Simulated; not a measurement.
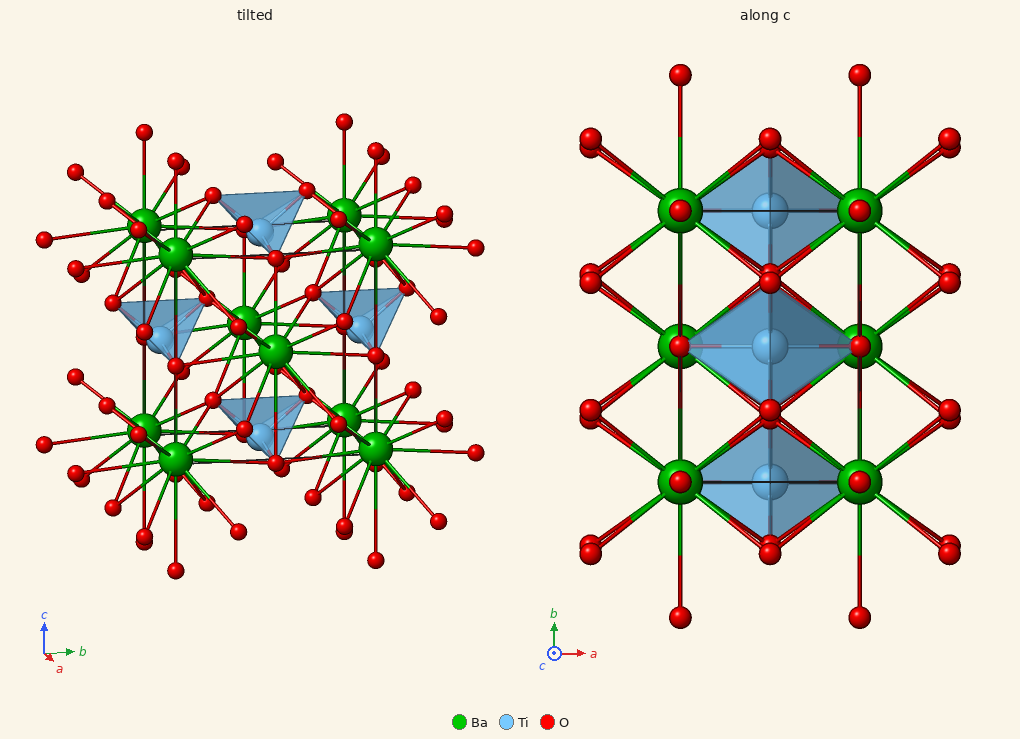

Figure: polyhedral view slightly off an axis and along the c axis. The frame is the conventional unit cell; atoms at its boundary are shown with their periodic copies. A few atoms beyond the faces are included.

- This is BaTiO₃.
- The symmetry is that of Amm2 (No. 38), on a base-centred orthorhombic lattice.
- In the cell are 2 Ba, 2 Ti, 6 O, which makes 2 formula units.

It derives from a structure as deposited in the Crystallography Open Database. It was relaxed at fixed volume with the program, DFT PBE+U, scalar-relativistic, plane waves, PAW.

At this level of theory the cell isn't at rest (stretched, at -6 GPa), so its distances can differ from those at equilibrium, the more so the softer the solid.

The PBE+U fixed-volume relaxation behind this (5 atoms in its input) took 5.1 min (wall time) on one thread of Intel Xeon at 2.7 GHz, with a peak memory of 0.59 GiB. The host was shared, and the program was a development build.
